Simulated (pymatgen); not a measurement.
# CdO: X-ray and neutron lines compared

Monteponite (CdO) (space group Fm3̄m, No. 225), a = 4.699 Å. Both patterns were computed from this one structure by kinematic theory, for X-rays of 0.6199 Å and neutrons of 1 Å (nuclear scattering alone). The axis Q = 4π sin θ/λ doesn’t depend on the wavelength, so lines of the same planes stand at the same place.

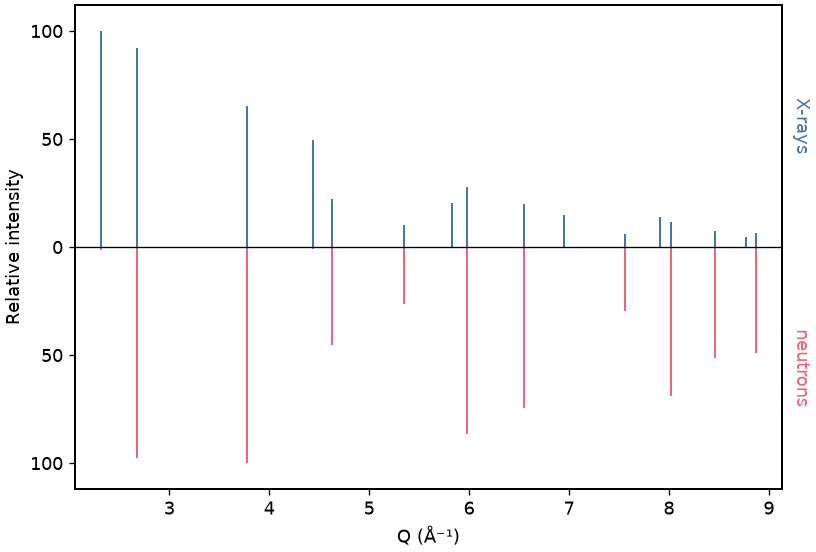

In the range that both cover, (111) (d = 2.713 Å) is the strongest line with X-rays and (220) (d = 1.661 Å) with neutrons. (420) goes from 28 % with X-rays to 87 % with neutrons. (111) goes from 100 % with X-rays to 1 % with neutrons. X-rays scatter from electrons, so Cd with 48 of them outweighs O with 8, and the atoms' scattering falls off towards high Q. Neutrons scatter from nuclei, without such a fall-off, and with scattering lengths that have nothing to do with the number of electrons: 4.9 fm for Cd and 5.8 fm for O. Both patterns are scaled to their strongest line in the range shown; lines under about 1 % are missing.

What the underlying runs cost (pymatgen, CdO), all on 1 thread of Arm Neoverse N1, shared host:

| run | wall time |
| --- | --- |
| X-ray powder pattern | 2.6 s |
| neutron powder pattern | 3.2 s |
